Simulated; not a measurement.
## Single-point calculation, with input and output: MnSe2

System: MnSe2 (3 atoms in the cell).
Method: DFT, revPBE, plane waves, PAW, spin-polarised.

The structure was made by swapping elements on the sites of another compound; it need not be a known phase. Figures and captions count atoms from 1; the log counts them from 0 in places.

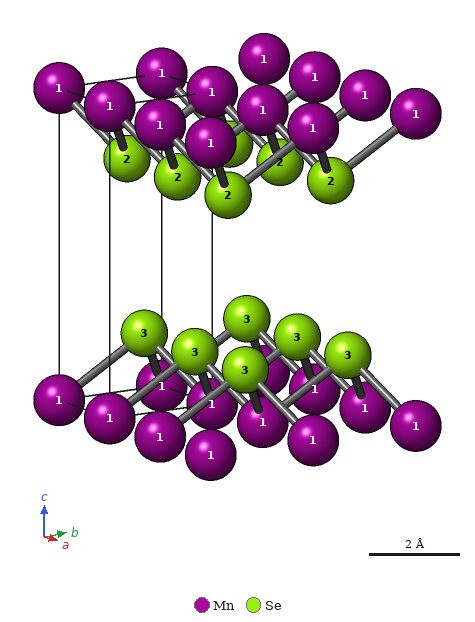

Figure 1. The structure (ball-and-stick view of the cell of the calculation, repeated 3 × 2 × 1, seen slightly off an axis; atoms are numbered from 1 in the order of the input). Near neighbours in the crystal (not all of them lie inside the picture): Mn has 6 Se at 2.47 Å; Se has 3 Mn at 2.47 Å.

Results in brief

```json
{"quantity": "outcome", "value": "converged"}
{"quantity": "space group (tolerance 0.01 Å)", "value": "P-3m1 (164)"}
{"quantity": "electrons treated", "value": "47"}
{"quantity": "free energy", "value": "−14850.4347 eV"}
{"quantity": "Fermi energy", "value": "7.640 eV"}
{"quantity": "gap on the k-point mesh", "value": "none (metallic)"}
{"quantity": "net moment of the cell", "value": "2.89 μB"}
{"quantity": "integrated absolute moment", "value": "3.31 μB"}
{"quantity": "pressure", "value": "1.69 GPa"}
{"quantity": "largest force (length of the vector)", "value": "0.126 eV/Å"}
{"quantity": "hardware", "value": "1 thread of Intel Xeon (Sapphire Rapids), 32 GiB of memory available, shared host"}
{"quantity": "wall time", "value": "20 s"}
{"quantity": "peak memory", "value": "0.66 GiB"}
```

Settings chosen away from the usual ones: scf.occupations.method set to fermi_dirac (from gaussian); scf.occupations.width set to 0.005 (from 0.1); hamiltonian.xc set to revpbe (from pbe).

Input
```yaml
crystal:
  lattice:
    - [3.4944040986, 0.0, 0.0]
    - [-1.7472020493, 3.0262427205, 0.0]
    - [0.0, 0.0, 7.0490633941]
  atoms:
    - { symbol: Mn, position: [0.0, 0.0, 0.0], spin: 2.92 }
    - { symbol: Se, position: [0.6666666667, 0.3333333333, 0.7974026669] }
    - { symbol: Se, position: [0.3333333333, 0.6666666667, 0.2025973331] }
basis:
  ecutwfc: 420
kpoints:
  mp_grid: { grid: [12, 12, 6] }
hamiltonian:
  xc: revpbe
scf:
  occupations: { method: fermi_dirac, width: 0.005 }
output:
  forces: true
  eigenvalues: true
  stress: true
magnetization:
  spin_polarized: true
```

Command:
```bash
dft run input.yaml --threads 1 --pin off --max-ram 2560MiB --backend cpu --events-out ev --progress --plain --runs-dir out
```

What the program printed
```
Engine: dft, x86_64-unknown-linux-gnu
Pseudopotentials: kind: paw
Pseudopotential: Mn, paw, valence charge 15, recommended cutoff 420 eV (normal), Mn.paw
Pseudopotential: Se, paw, valence charge 16, recommended cutoff 420 eV (normal), Se.paw
Functional definition: revPBE
  parameter kappa = 1.245
  parameter beta = 0.06672455060314922
  exchange = pbe_x(kappa = kappa, mu = beta*pi^2/3)
  correlation = pbe_c(beta = beta)
Crystal: 3 atoms, lattice volume = 74.543 Å³
Basis set: ecut = 420 eV, 1445 PW (Γ), exchange–correlation on 48×48×96 points (8 copies of the dense FFT grid, shifted against one another)
Bands: 30, of which v1, the nominal top of the filled ones, is band 24 counted from 1 (23 counted from 0)
Symmetry: 12 space group operations
Space group: P-3m1 (ITA 164), of the structure as read, at distance tolerance 4.2e-5 Å
Magnetic group: BNS 164.85 (UNI 1315), of the structure as read, at distance tolerance 4.2e-5 Å
k-points: 100 of 864
Non-local potential: Mn, projectors of the file, l = 0: 3, l = 1: 2, l = 2: 3, l = 3: 1
Non-local potential: Se, projectors of the file, l = 0: 2, l = 1: 2, l = 2: 3, l = 3: 1
PAW form: soft (Blöchl's): semilocal exchange-correlation on the pseudo side does not see the compensation charge
PAW frozen core: Mn, regenerated for the run's functional, and the local potential with it (the file was generated under x = pbe(κ = 0.804, μ = 0.2195149727645171), c = pbe(β = 0.06672455060314922))
PAW frozen core: Se, regenerated for the run's functional, and the local potential with it (the file was generated under x = pbe(κ = 0.804, μ = 0.2195149727645171), c = pbe(β = 0.06672455060314922))
PAW one-centre angular grid: Mn, 590 points (default); XC on 64 Gauss nodes
PAW one-centre angular grid: Se, 590 points (default); XC on 64 Gauss nodes
Initial density: superposition of atomic densities (chi_scale 0.1, normalization cell, long waves kept (reshape's long-wave potential 0.17 eV rms))
Starting moments: Σ|m| = 2.92 μB on 1 of 3 sites
Initial wavefunctions: pseudopotential atomic-orbital guess
Functional: x = revpbe(κ = 1.245, μ = 0.2195149727645171), c = pbe(β = 0.06672455060314922)
SCF iter   1: F=—  HF=-14850.384342 eV  |F-HF|=—  |Δ(HF+E_count)|=         —  Δρ=4.81e-2 (↑4.81e-2 ↓2.84e-2)  dr2=8.55e0  dr2_m=2.23e-1  M=2.709 μB ∫|m|=3.220 μB  β_m=0.30  ethr=3.10e-3  ⟨swp⟩=6.4  Hψ=23855  notcnv=0
Mixer restart at iter 1: flushing history
preconditioner: auto → Resta (q_TF=auto, 2.526 Å⁻¹)  ε∞=5.5  [insulator: Δε(μ)=0.021 eV  Ē_g=8.886 eV  σ=0.005 eV  W_gap=0.63  n_scr=22 (ndim 8)  ℏωp=18.7 eV  f_vac=0.208  D(μ)=1.48/eV (n_scr^D=4)  ε∞_Penn≈5.5]
spin=Collinear: Resta preconditioning applied to the charge; magnetization (m = ρ↑ − ρ↓) channel mixes plain (no charge-response kernel on spin).
SCF iter   2: F=—  HF=-14850.743311 eV  |F-HF|=—  |Δ(HF+E_count)|=   3.59e-1  Δρ=2.16e-2 (↑2.16e-2 ↓1.76e-2)  dr2=1.99e0  dr2_m=1.11e-1  M=2.830 μB ∫|m|=3.232 μB  β_m=0.39  ethr=3.10e-3  ⟨swp⟩=3.1  Hψ=10602  notcnv=0  defer=407
preconditioner: auto → none  [metal: Δε(μ)=0.001 eV  Ē_g=8.983 eV  σ=0.005 eV  W_gap=0.04  n_scr=22 (ndim 8)  ℏωp=18.7 eV  f_vac=0.209  D(μ)=2.78/eV (n_scr^D=22)]
SCF iter   3: F=—  HF=-14850.448862 eV  |F-HF|=—  |Δ(HF+E_count)|=   2.94e-1  Δρ=1.20e-2 (↑1.20e-2 ↓9.17e-3)  dr2=1.26e-1  dr2_m=4.51e-2  M=2.875 μB ∫|m|=3.289 μB  β_m=0.42  ethr=3.10e-3  ⟨swp⟩=2.7  Hψ=8888  notcnv=0  defer=405
SCF iter   4: F=—  HF=-14850.379008 eV  |F-HF|=—  |Δ(HF+E_count)|=         —  Δρ=5.67e-3 (↑5.67e-3 ↓4.08e-3)  dr2=8.00e-2  dr2_m=6.67e-3  M=2.829 μB ∫|m|=3.275 μB  β_m=0.42  ethr=2.68e-4  ⟨swp⟩=2.2  Hψ=8997  notcnv=0  defer=405
Mixer restart at iter 4: flushing history
SCF iter   5: F=—  HF=-14850.394597 eV  |F-HF|=—  |Δ(HF+E_count)|=   1.56e-2  Δρ=6.27e-3 (↑5.65e-3 ↓6.27e-3)  dr2=9.84e-2  dr2_m=2.94e-3  M=2.886 μB ∫|m|=3.271 μB  β_m=0.34  ethr=1.70e-4  ⟨swp⟩=3.0  Hψ=9309  notcnv=0  defer=405
SCF iter   6: F=—  HF=-14850.404558 eV  |F-HF|=—  |Δ(HF+E_count)|=   9.96e-3  Δρ=2.90e-3 (↑2.50e-3 ↓2.90e-3)  dr2=3.66e-3  dr2_m=3.40e-3  M=2.880 μB ∫|m|=3.284 μB  β_m=0.38  ethr=1.70e-4  ⟨swp⟩=3.0  Hψ=9216  notcnv=0  defer=405
SCF iter   7: F=—  HF=-14850.428311 eV  |F-HF|=—  |Δ(HF+E_count)|=   2.38e-2  Δρ=1.64e-3 (↑9.79e-4 ↓1.64e-3)  dr2=1.40e-3  dr2_m=7.50e-4  M=2.889 μB ∫|m|=3.298 μB  β_m=0.57  ethr=7.78e-6  ⟨swp⟩=3.1  Hψ=10154  notcnv=0  defer=405
SCF iter   8: F=—  HF=-14850.434692 eV  |F-HF|=—  |Δ(HF+E_count)|=   6.38e-3  Δρ=2.79e-4 (↑2.79e-4 ↓2.04e-4)  dr2=2.64e-4  dr2_m=2.30e-5  M=2.889 μB ∫|m|=3.315 μB  β_m=0.51  ethr=2.97e-6  ⟨swp⟩=3.0  Hψ=12122  notcnv=0  defer=405
SCF iter   9: F=—  HF=-14850.434638 eV  |F-HF|=—  |Δ(HF+E_count)|=   5.38e-5  Δρ=1.35e-4 (↑1.08e-4 ↓1.35e-4)  dr2=1.33e-5  dr2_m=6.42e-6  M=2.889 μB ∫|m|=3.315 μB  β_m=0.62  ethr=5.61e-7  ⟨swp⟩=2.1  Hψ=8417  notcnv=0  defer=405
SCF iter  10: F=—  HF=-14850.434662 eV  |F-HF|=—  |Δ(HF+E_count)|=   2.42e-5  Δρ=6.12e-5 (↑6.12e-5 ↓1.71e-5)  dr2=2.21e-6  dr2_m=8.29e-7  M=2.889 μB ∫|m|=3.317 μB  β_m=0.68  ethr=2.83e-8  ⟨swp⟩=2.0  Hψ=11059  notcnv=0  defer=405
SCF iter  11: F=—  HF=-14850.434663 eV  |F-HF|=—  |Δ(HF+E_count)|=   4.38e-7  Δρ=2.42e-5 (↑2.42e-5 ↓7.26e-6)  dr2=4.41e-7  dr2_m=1.09e-7  M=2.889 μB ∫|m|=3.317 μB  β_m=0.75  ethr=4.70e-9  ⟨swp⟩=2.5  Hψ=9067  notcnv=0  defer=405
SCF iter  12: F=—  HF=-14850.434663 eV  |F-HF|=—  |Δ(HF+E_count)|=   2.72e-8  Δρ=3.18e-6 (↑1.19e-6 ↓3.18e-6)  dr2=4.60e-9  dr2_m=2.90e-9  M=2.889 μB ∫|m|=3.317 μB  β_m=0.84  ethr=9.38e-10  ⟨swp⟩=2.1  Hψ=8120  notcnv=0  defer=405
SCF iter  13: F=-14850.434663 eV  HF=-14850.434663 eV  |F-HF|=2.44e-10  |Δ(HF+E_count)|=   1.20e-9  Δρ=7.23e-7 (↑7.23e-7 ↓3.05e-7)  dr2=3.43e-10  dr2_m=1.37e-10  M=2.889 μB ∫|m|=3.317 μB  ethr=9.78e-12  ⟨swp⟩=8.6  Hψ=24912  notcnv=0
SCF 1 converged in 13 iterations: F = -14850.434663 eV  dr2 = 3.43e-10
  greatest PAW one-centre occupation: 1.000 electrons in one spin orbital (limit 2), on the Mn atom at site 0 (counted from 0), in its partial waves of l = 1
```

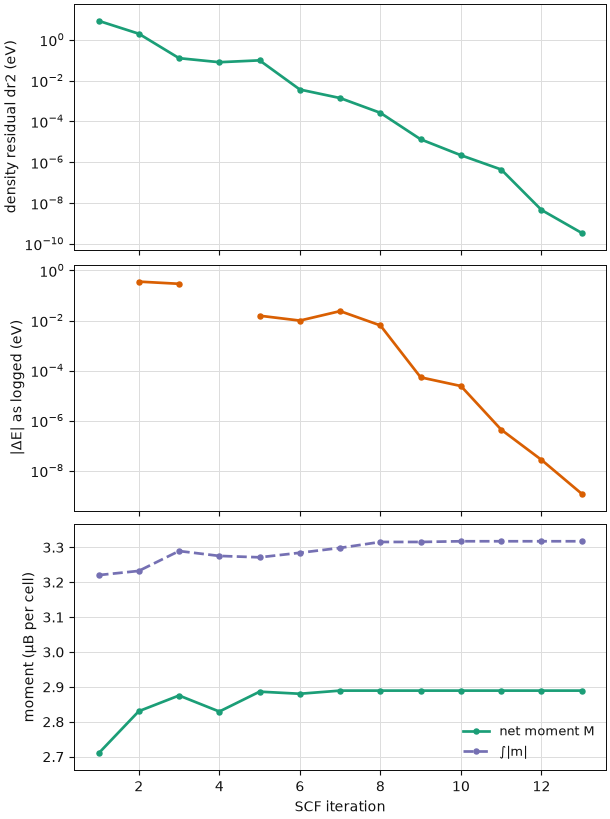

Figure 2. Convergence of the self-consistent field: density residual dr2, size of the energy change and magnetic moment against the SCF iteration. The residual falls almost steadily, with no more than small rises. The net moment goes from 2.7 to 2.9 μB per cell.

```
SCF converged after 13 iterations
Magnetization: 2.8889 μB (24.9444 up, 22.0556 down)
Absolute magnetization: 3.3088 μB (∫|ρ↑−ρ↓|, with the PAW one-centre terms)
Spin contamination: 0.1374 ħ² per cell (⟨S²⟩ above its minimum at these occupations)
Per-site moments (μB) at R_I (Å): [(2.879185000069068, 1.0196193597670171), (-0.06573441590512184, 1.0196193597670173), (-0.06573441590512204, 1.0196193597670171)]
Free energy (F): -14850.434663 eV
Harris-Foulkes:  -14850.434663 eV  (|F-HF|=2.44e-10)
Internal energy: -14850.434608 eV  (E = F + TS)
E sigma→0 (E₀):  -14850.434636 eV
Entropy (-TS):   -0.000055 eV (-0.018 meV/atom)
Fermi energy:    7.640021 eV
--- Per-component energies (eV) ---
  E_band       = -1144.507925
  E_kinetic    = 538.591427
  E_local      = -9474.846030  (includes V_loc(G=0)·N_el)
  E_nonlocal   = -951.010392
  E_hartree    = 4470.768253
  E_xc         = -321.701584
  E_vxc        = -340.614956  (∫ρ·V_xc dr)
  E_paw        = -5134.408226  (= ΣΔE_a)
  E_vpaw       = 141.838247  (= ΣTr[D̂ρ^β])
  E_aug_tail   = -0.001166  (compensation charges beyond the density's cutoff)
  E_ewald      = -3977.396500
  E_core_change = -0.430391  (= ΣΔE_core)
  E_smearing   = -0.000055  (= −TS)
  E_closure    = -0.000000  (closes the sum)
  Σ components = -14850.434663   (vs F -14850.434663, Δ=0.00e0)
--- Forces (eV/Å), atoms counted from 1 ---
  atom   1  Mn     0.00000000     0.00000000     0.00000000
  atom   2  Se    -0.00000000     0.00000000    -0.12584571
  atom   3  Se     0.00000000    -0.00000000     0.12584571
  max |Σ_I F_I| component: 1.16e-18 eV/Å
--- Stress (GPa, compression-positive) ---
        1.858387      -0.000000       0.000000
       -0.000000       1.858387      -0.000000
       -0.000000       0.000000       1.357093
  P = ⅓ Tr σ = 1.6913 GPa (16.913 kbar)
--- Band table (eV; the first three rows and the last of 200) ---
  k-point 0 ↑: bands = ["-73.9780", "-42.6719", "-42.6719", "-42.6274", "-40.0436", "-40.0436", "-40.0419", "-40.0419", "-40.0168", "-40.0168", "-40.0145", "-40.0145", "-40.0045", "-40.0039", "-6.7327", "-5.4041", "2.1553", "3.6822", "3.6822", "4.8369", "4.8369", "5.4106", "6.7159", "7.8854", "7.8854", "9.5133", "9.5133", "12.4520", "13.2835", "15.9708"]
  k-point 1 ↑: bands = ["-73.9780", "-42.6719", "-42.6719", "-42.6274", "-40.0436", "-40.0436", "-40.0419", "-40.0419", "-40.0168", "-40.0168", "-40.0145", "-40.0145", "-40.0045", "-40.0039", "-6.7257", "-5.4173", "2.2155", "3.6824", "3.6824", "4.8369", "4.8369", "5.4320", "6.5215", "7.8819", "7.8819", "9.5187", "9.5187", "12.7762", "13.3014", "15.8116"]
  k-point 2 ↑: bands = ["-73.9780", "-42.6719", "-42.6719", "-42.6274", "-40.0436", "-40.0436", "-40.0419", "-40.0419", "-40.0168", "-40.0168", "-40.0145", "-40.0145", "-40.0045", "-40.0039", "-6.7113", "-5.4441", "2.3441", "3.6829", "3.6829", "4.8367", "4.8367", "5.5114", "6.1126", "7.8749", "7.8749", "9.5296", "9.5296", "13.2724", "13.6326", "15.3416"]
  k-point 99 ↓: bands = ["-70.7618", "-40.0626", "-40.0537", "-40.0537", "-40.0522", "-40.0347", "-40.0347", "-40.0327", "-40.0291", "-40.0169", "-40.0169", "-39.5200", "-39.4660", "-39.4660", "-4.8868", "-4.8868", "2.9687", "3.1748", "3.1748", "4.4327", "5.1842", "5.1842", "8.3480", "8.6855", "8.6855", "9.5321", "9.5321", "14.6177", "14.6177", "14.6990"]
```

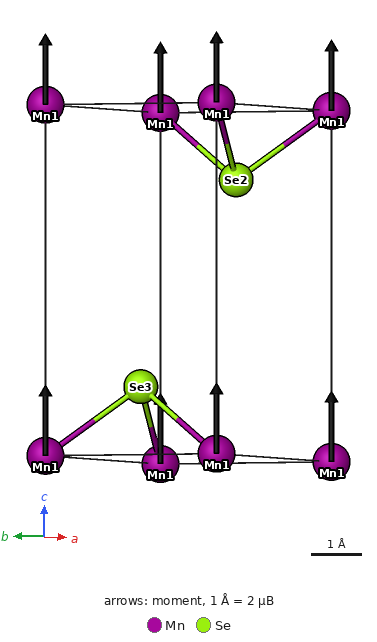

Figure 3. Magnetic moments of the sites as black arrows (ball-and-stick view of the cell of the calculation, seen at an oblique angle; atoms are numbered from 1 in the order of the input); small moments hardly show. The run is collinear, so the axis drawn is arbitrary. Site moments: Mn1 (2.88 μB); Se2, Se3 (−0.07 μB). They are counted near the atoms and needn't add up to the moment of the cell.

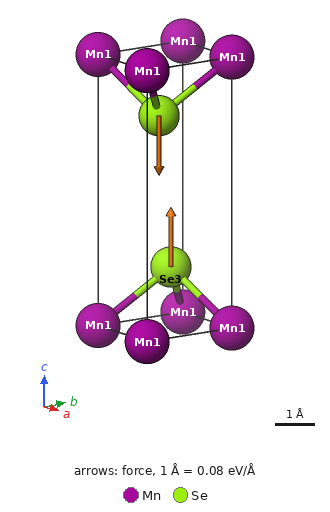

Figure 4. Forces on the atoms as orange arrows (ball-and-stick view of the cell of the calculation, seen slightly off an axis; atoms are numbered from 1 in the order of the input). The largest act on Se2, Se3 (0.13 eV/Å). The geometry is not a stationary point of this energy.
